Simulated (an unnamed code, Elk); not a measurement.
# Optical response of a layer of TiSeS (model structure), part 2 of 2

Wanted: the polarisability per area and the absorbance of a TiSeS (model structure) sheet. The cell was made here by substitution or stacking, whether or not such a phase is known. The cell is first relaxed with the unnamed code.

Elk 11.2.3 (patched build); DFT, PBE, all-electron APW+lo, Dirac cores, scalar-relativistic bands, independent-particle optical response without local fields.

So far: The structure; Relaxation.

**3. Ground state**

First the ground state: is it a metal or has it a gap?

This step: DFT, PBE, all-electron APW+lo, Dirac cores, scalar-relativistic bands, ground state (Elk 11.2.3 (patched build)).

The cell differs from the one that the last finished run ended in (c 29.611 → 18.803 Å).

Contents of elk.in:

```
tasks
  0
  120

xctype
  20

nempty
  30

lorbcnd
  .true.

rgkmax
  7.0

swidth
  0.0018375

maxscl
  100

epsengy
  1e-05

sppath
  './'

avec
  6.555407007397 0.000000005319 0.000000000000
  -3.277703508304 5.677148997893 0.000000000000
  0.000000000000 0.000000000000 35.532830765546

atoms
  3
  'Se.in'
  1
  0.666666666667 0.333333333333 0.579086753200   0.000 0.000 0.000
  'Ti.in'
  1
  0.000000000000 1.000000000000 0.492326799700   0.000 0.000 0.000
  'S.in'
  1
  0.333333333333 0.666666666667 0.420913246800   0.000 0.000 0.000

ngridk
  19 19 1
```

The run is started by

```console
OMP_NUM_THREADS=4 elk
```

Numbers of over 12 decimals in the logs are rounded to 6 here.

Log:

```text
┌─────────────────────────┐
│ Elk code version 11.2.3 │
└─────────────────────────┘

All units are atomic (Hartree, Bohr, etc.)

┌─────────────────────────────────────────────────┐
│ Ground-state run starting from atomic densities │
└─────────────────────────────────────────────────┘

Lattice vectors :
   6.555407007      0.5319000000E-08   0.000000000
  -3.277703508       5.677148998       0.000000000
   0.000000000       0.000000000       35.53283077

Reciprocal lattice vectors :
  0.9584737145      0.5533750581      -0.000000000
 -0.8980073782E-09   1.106750115       0.000000000
   0.000000000      -0.000000000      0.1768276034

Unit cell volume      :    1322.390624
Brillouin zone volume :   0.1875771115

Muffin-tin inner radius fraction :   0.1000000000E-01

Nuclei treated as point charges

Species : 1 (Se)
 parameters loaded from : Se.in
 name : selenium
 nuclear charge    :   -34.00000000
 electronic charge :    34.00000000
 atomic mass :    143935.2749
 muffin-tin radius :    2.400000000
 number of radial points in muffin-tin :    993
 inner part over the whole radius :   0.9976188588E-02
 number on inner part of muffin-tin    :    703
 approximate nuclear radius :   0.7785908700E-04
 number of mesh points to nuclear radius :    342
 atomic positions (lattice), magnetic fields (Cartesian) :
  1 :   0.00000000  0.00000000  0.00000000    0.00000000  0.00000000  0.00000000

Species : 2 (Ti)
 parameters loaded from : Ti.in
 name : titanium
 nuclear charge    :   -22.00000000
 electronic charge :    22.00000000
 atomic mass :    87256.20317
 muffin-tin radius :    2.351320332
 number of radial points in muffin-tin :    993
 inner part over the whole radius :   0.9890566375E-02
 number on inner part of muffin-tin    :    698
 approximate nuclear radius :   0.6805665174E-04
 number of mesh points to nuclear radius :    325
 atomic positions (lattice), magnetic fields (Cartesian) :
  1 :   0.33333333  0.66666667  0.91324005    0.00000000  0.00000000  0.00000000

Species : 3 (S)
 parameters loaded from : S.in
 name : sulphur
 nuclear charge    :   -16.00000000
 electronic charge :    16.00000000
 atomic mass :    58450.91931
 muffin-tin radius :    2.155376971
 number of radial points in muffin-tin :    793
 inner part over the whole radius :   0.9951906434E-02
 number on inner part of muffin-tin    :    554
 approximate nuclear radius :   0.6195814986E-04
 number of mesh points to nuclear radius :    251
 atomic positions (lattice), magnetic fields (Cartesian) :
  1 :   0.66666667  0.33333333  0.84182649    0.00000000  0.00000000  0.00000000

Total number of atoms per unit cell :    3
Total muffin-tin volume :    154.3019984
 ratio of muffin-tin to unit cell volume :   0.1166841292

Spin treatment :
 spin-unpolarised

Number of Bravais lattice symmetries :   24
Number of crystal symmetries         :    6
Crystal has no inversion symmetry
Complex Hermitian eigensolver will be used

k-point grid :     19    19     1
k-point offset :    0.000000000       0.000000000       0.000000000
k-point set is reduced with full crystal symmetry group
Total number of k-points :       70

Muffin-tin radius times maximum |G+k| :    7.000000000
 using average radius
Maximum |G+k| for APW functions       :    3.040527054
Maximum (1/2)|G+k|²                   :    4.622402383
Maximum |G| for potential and density :    12.00000000
Constant for pseudocharge density :    7
 order of it for each species :   14  14  14
 order of it for pair densities of each species (exact exchange by exxq0 0: 14) :   11  10   8
Radial integration step length :    1

G-vector grid sizes :     27    27   140
Number of G-vectors :    38751

Maximum angular momentum used for
 APW functions            :    8
 outer part of muffin-tin :    6
 inner part of muffin-tin :    2

Total nuclear charge    :   -72.00000000
Total core charge       :    38.00000000
Total valence charge    :    34.00000000
Total excess charge     :    0.000000000
Total electronic charge :    72.00000000

Effective Wigner radius, rₛ :    1.636739456

Number of empty states         :     90
Total number of valence states :    108
Total number of core states    :     38

Conduction state local-orbitals added automatically
Third-order local-orbitals added for an l without core states : F
Total number of local-orbitals :    180

Exchange-correlation functional :     20     0     0
 Perdew-Burke-Ernzerhof, Phys. Rev. Lett. 77, 3865 (1996)
 gradient requirement :    1
 generalised gradient approximation (GGA)

Smearing type :    3
 Fermi-Dirac
Smearing width :   0.1837500000E-02
Effective electronic temperature (K) :    580.2366081

Mixing type :    3
 Broyden mixing, J. Phys. A: Math. Gen. 17, L317 (1984)

Kohn-Sham potential initialised from atomic data

┌──────────────────────────────┐
│ Self-consistent loop started │
└──────────────────────────────┘

┌─────────────────┐
│ Loop number : 1 │
└─────────────────┘

Energies :
 Fermi                       :    -0.144492
 sum of occupied eigenvalues :     -2154.9920312044
 electron kinetic            :      3749.9857802811
 core electron kinetic       :      3461.3818258332
 Coulomb                     :     -7278.1394333916
 Coulomb potential           :     -5699.3248261189
 nuclear-nuclear             :      1032.6085071534
 electron-nuclear            :     -10925.508190129
 Hartree                     :      2614.7602495843
 Madelung                    :     -4428.4770203321
 xc potential                :     -205.65298536650
 exchange                    :     -152.49677923115
 correlation                 :     -3.255120
 electron entropic           :    -0.53884434492776E-04
 total energy                :     -3683.9056066907

Density of states at Fermi energy :    3.782084449
 (states/Hartree/unit cell)

Estimated indirect band gap :   0.6615410232E-02
 from k-point 1 to k-point 10
Estimated direct band gap   :   0.2601521947E-01
 at k-point 1

Charges :
 core                        :    38.00000000
 valence                     :    34.00000000
 interstitial                :    4.912505883
 muffin-tins (core leakage)
  species : 1 (Se)
   atom 1                    :    32.57357536     (  0.5847241234E-04)
  species : 2 (Ti)
   atom 1                    :    19.86327489     ( -0.2188030734E-06)
  species : 3 (S)
   atom 1                    :    14.65064387     (  0.9394370525E-04)
 total in muffin-tins        :    67.08749412
 total calculated charge     :    71.99871339
 total charge                :    72.00000000
 error                       :   0.1286610739E-02

┌─────────────────┐
│ Loop number : 2 │
└─────────────────┘

Energies :
 Fermi                       :    -0.144046
 sum of occupied eigenvalues :     -2154.9567400904
 electron kinetic            :      3749.9025515144
 core electron kinetic       :      3461.3126201778
 Coulomb                     :     -7278.1679687118
 Coulomb potential           :     -5699.2172392099
 nuclear-nuclear             :      1032.6085071534
 electron-nuclear            :     -10925.673314378
 Hartree                     :      2614.8968385133
 Madelung                    :     -4428.5593491068
 xc potential                :     -205.64205239494
 exchange                    :     -152.49999818616
 correlation                 :     -3.255217
 electron entropic           :    -0.59777315575696E-04
 total energy                :     -3684.0206922287

Density of states at Fermi energy :    4.270268553
 (states/Hartree/unit cell)

Estimated indirect band gap :   0.5913450178E-02
 from k-point 1 to k-point 11
Estimated direct band gap   :   0.2501466849E-01
 at k-point 1

Charges :
 core                        :    38.00000000
 valence                     :    34.00000000
 interstitial                :    4.911321948
 muffin-tins (core leakage)
  species : 1 (Se)
   atom 1                    :    32.56934398     (  0.5847787407E-04)
  species : 2 (Ti)
   atom 1                    :    19.87724917     ( -0.2188050594E-06)
  species : 3 (S)
   atom 1                    :    14.64208489     (  0.9400544407E-04)
 total in muffin-tins        :    67.08867805
 total calculated charge     :    71.99871540
 total charge                :    72.00000000
 error                       :   0.1284601342E-02

RMS change in Kohn-Sham potential (target) :   0.3483486666     (  0.1000000000E-05)
Absolute change in total energy (target)   :   0.1150855381     (  0.1000000000E-04)

[... 15 loops left out ...]

┌──────────────────┐
│ Loop number : 18 │
└──────────────────┘

Energies :
 Fermi                       :    -0.75387248330945E-01
 sum of occupied eigenvalues :     -2149.5764374107
 electron kinetic            :      3751.2845241374
 core electron kinetic       :      3460.7513951478
 Coulomb                     :     -7278.7904141500
 Coulomb potential           :     -5698.4681975357
 nuclear-nuclear             :      1032.6085071534
 electron-nuclear            :     -10927.650177787
 Hartree                     :      2616.2512564839
 Madelung                    :     -4429.5563153821
 xc potential                :     -202.39276401247
 exchange                    :     -152.61769989741
 correlation                 :     -3.255191
 electron entropic           :    -0.23278991508330E-03
 total energy                :     -3683.3790138443

Density of states at Fermi energy :    20.50352375
 (states/Hartree/unit cell)

Estimated indirect band gap :   0.4150253980E-02
 from k-point 2 to k-point 11
Estimated direct band gap   :   0.5181831993E-02
 at k-point 2

Charges :
 core                        :    38.00000000
 valence                     :    34.00000000
 interstitial                :    4.853274509
 muffin-tins (core leakage)
  species : 1 (Se)
   atom 1                    :    32.50561598     (  0.5821168288E-04)
  species : 2 (Ti)
   atom 1                    :    20.21074936     ( -0.2188353516E-06)
  species : 3 (S)
   atom 1                    :    14.43036015     (  0.9497362754E-04)
 total in muffin-tins        :    67.14672549
 total calculated charge     :    71.99876887
 total charge                :    72.00000000
 error                       :   0.1231133612E-02

RMS change in Kohn-Sham potential (target) :   0.3904930102E-06 (  0.1000000000E-05)
Absolute change in total energy (target)   :   0.5161247827E-05 (  0.1000000000E-04)

Convergence targets achieved

┌──────────────────┐
│ Loop number : 19 │
└──────────────────┘

Energies :
 Fermi                       :    -0.75387209464508E-01
 sum of occupied eigenvalues :     -2149.5764348232
 electron kinetic            :      3751.2845250240
 core electron kinetic       :      3460.7513954129
 Coulomb                     :     -7278.7904125679
 Coulomb potential           :     -5698.4682080697
 nuclear-nuclear             :      1032.6085071534
 electron-nuclear            :     -10927.650164081
 Hartree                     :      2616.2512443598
 Madelung                    :     -4429.5563085330
 xc potential                :     -202.39275177745
 exchange                    :     -152.61769979221
 correlation                 :     -3.255191
 electron entropic           :    -0.23278989405278E-03
 total energy                :     -3683.3790112612

Density of states at Fermi energy :    20.50352180
 (states/Hartree/unit cell)

Estimated indirect band gap :   0.4150254476E-02
 from k-point 19 to k-point 11
Estimated direct band gap   :   0.5181833897E-02
 at k-point 2

Charges :
 core                        :    38.00000000
 valence                     :    34.00000000
 interstitial                :    4.853274530
 muffin-tins (core leakage)
  species : 1 (Se)
   atom 1                    :    32.50561597     (  0.5821168368E-04)
  species : 2 (Ti)
   atom 1                    :    20.21074887     ( -0.2188356003E-06)
  species : 3 (S)
   atom 1                    :    14.43036063     (  0.9497362085E-04)
 total in muffin-tins        :    67.14672547
 total calculated charge     :    71.99876887
 total charge                :    72.00000000
 error                       :   0.1231133868E-02

┌──────────────────────────────┐
│ Self-consistent loop stopped │
└──────────────────────────────┘

Wrote STATE.OUT
```

This step gave:

```
total energy           : -3683 Ha
Fermi energy           : -2.051 eV
DOS at the Fermi level : 0.7535 states/eV/cell
```

There are states at the Fermi level within the smearing, so the occupations stay smeared and the carriers get a Drude term.

**4. Independent particles**

The spectrum is a sum over vertical transitions between filled and empty bands at the fixed density, so many empty bands are needed.

This step: DFT, PBE, all-electron APW+lo, Dirac cores, scalar-relativistic bands, independent-particle optical response without local fields (Elk 11.2.3 (patched build)).

elk.in, as its differences from that of step 3:

```diff
@@ -1,4 +1,10 @@
 tasks
-  0
-  120
+  121
+
+optcomp
+  1 1
+  3 3
+
+intraband
+  .true.
 
@@ -17,9 +23,7 @@
 swidth
-  0.0018375
+  0.0036749
 
-maxscl
-  100
-
-epsengy
-  1e-05
+wplot
+  400 100 0
+  0.0 0.55124
```

The run is started by

```console
OMP_NUM_THREADS=4 elk
```

Log:

```text
┌─────────────────────────────────┐
│ Elk code version 11.2.3 started │
└─────────────────────────────────┘

Info(readinput): the functional depends on the density's gradient
 muffin-tin radial points multiplied by    2.00000
 (not where nrmtscf is given)

┌────────────────────┐
│ Current task : 121 │
└────────────────────┘
Info(checkmt): changed muffin-tin radius of species 2 (Ti) from   2.4000 to   2.3513
Info(checkmt): changed muffin-tin radius of species 3 (S) from   2.2000 to   2.1554

Info(findsymcrys): atomic basis shift (lattice) :
  0.3333333333      0.6666666667      0.4209132468
See GEOMETRY.OUT for new atomic positions

Info(dielectric):
 dielectric tensor written to EPSILON_ij.OUT
 optical conductivity written to SIGMA_ij.OUT
 plasma frequency written to PLASMA_ij.OUT
 for components
  i = 1, j = 1
  i = 3, j = 3

┌──────────────────┐
│ Elk code stopped │
└──────────────────┘
```

Numbers from this step:

```
strongest absorbance peak : 10.09 eV
peak absorbance           : 14.61 %
```

The absorbance of the free sheet, E ∥ x has structure finer than the step of the table below, so its rows give means over 1 eV, whole bins alone (the curve runs from 0.3 to 15.0 eV). Peaks (eV: height): 1.2: 13.1, 3.9: 13.9, 5.5: 9.38, 10.1: 14.6.

Absorbance of the free sheet, E ∥ x against photon energy; means over each step:

```
photon energy (eV)  absorbance of the free sheet, E ∥ x (%)
                 1                                     7.24
                 2                                     5.41
                 3                                     6.92
                 4                                     11.9
                 5                                     10.1
                 6                                     6.26
                 7                                     4.37
                 8                                     6.96
                 9                                     10.4
                10                                     12.5
                11                                     10.7
                12                                     9.39
                13                                     7.66
                14                                     6.55
```

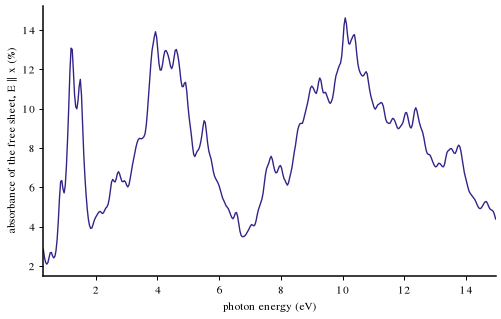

Absorbance of the free sheet, E ∥ x, plotted against photon energy.

The Im polarisability per area, E ∥ x has structure finer than the step of the table below, so its rows give means over 1 eV, whole bins alone (the curve runs from 0.3 to 15.0 eV). Peaks (eV: height): 0.9: 12.2, 1.2: 19.8, 3.9: 6.48.

Im polarisability per area, E ∥ x against photon energy; means over each step:

```
photon energy (eV)  Im polarisability per area, E ∥ x (Å)
                 1                                   11.7
                 2                                   4.77
                 3                                   3.90
                 4                                   5.31
                 5                                   3.60
                 6                                   1.78
                 7                                   1.02
                 8                                   1.47
                 9                                   2.03
                10                                   2.25
                11                                   1.72
                12                                   1.36
                13                                   1.01
                14                                  0.795
```

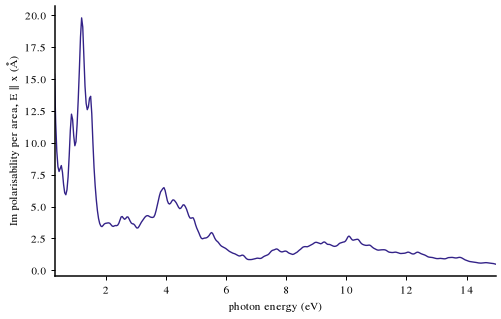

Im polarisability per area, E ∥ x, plotted against photon energy.

The Re polarisability per area, E ∥ x by photon energy:

| photon energy (eV) | Re polarisability per area, E ∥ x (Å) |
| --- | --- |
| 2 | -0.0269 |
| 4 | -0.00607 |
| 6 | -1.45 |
| 8 | 0.0558 |
| 10 | 0.0149 |
| 12 | -0.902 |
| 14 | -1.21 |

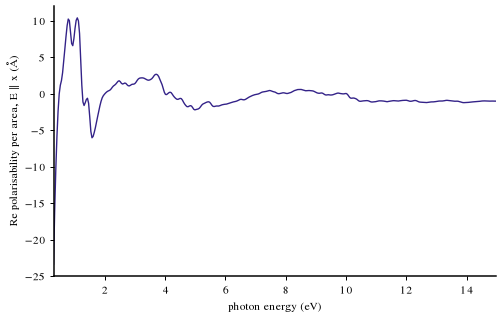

Re polarisability per area, E ∥ x, plotted against photon energy.

**5. Outcome**

```yaml
strongest_absorbance_peak: 10.1 eV
peak_absorbance: 14.6 %
```

**Reading.** At this level (PBE, independent particles) the TiSeS sheet is metallic or nearly so and absorbs 4.7 % of green light at normal incidence. In the base run the highest peak of the absorbance, the carriers’ rise at the lowest energies apart, is 14.6 % of normally incident light, at 10.09 eV (E ∥ x, up to 15 eV). The carriers' damping of 0.1 eV is typed, not computed; it shapes the response at the lowest energies. The run has no spin polarisation; magnetic order or correlation, untested here, could change the spectrum. The sum runs over mesh points, so small or evenly spaced maxima can still be ripples of the mesh. In the base run the cell is 18.8 Å high, and the in-plane polarisability is (ε − 1) times that height over 4π; a run in another cell uses its own height. Besides steps told in other documents, this task had 1 step that ran out of time; those not told in a step above aren't shown.

[Machine, clock and banner lines and Python warnings are left out of the logs.]

[Logs are printed without paths, hosts, clocks, repeated set-up lines and the standing remarks that a program may print on its own settings, such as how far it seeks lower states.]

[Hosts, paths, dates, database ids (printed as entryN), source tags and the programs' standing remarks are cut or masked in the printed files.]
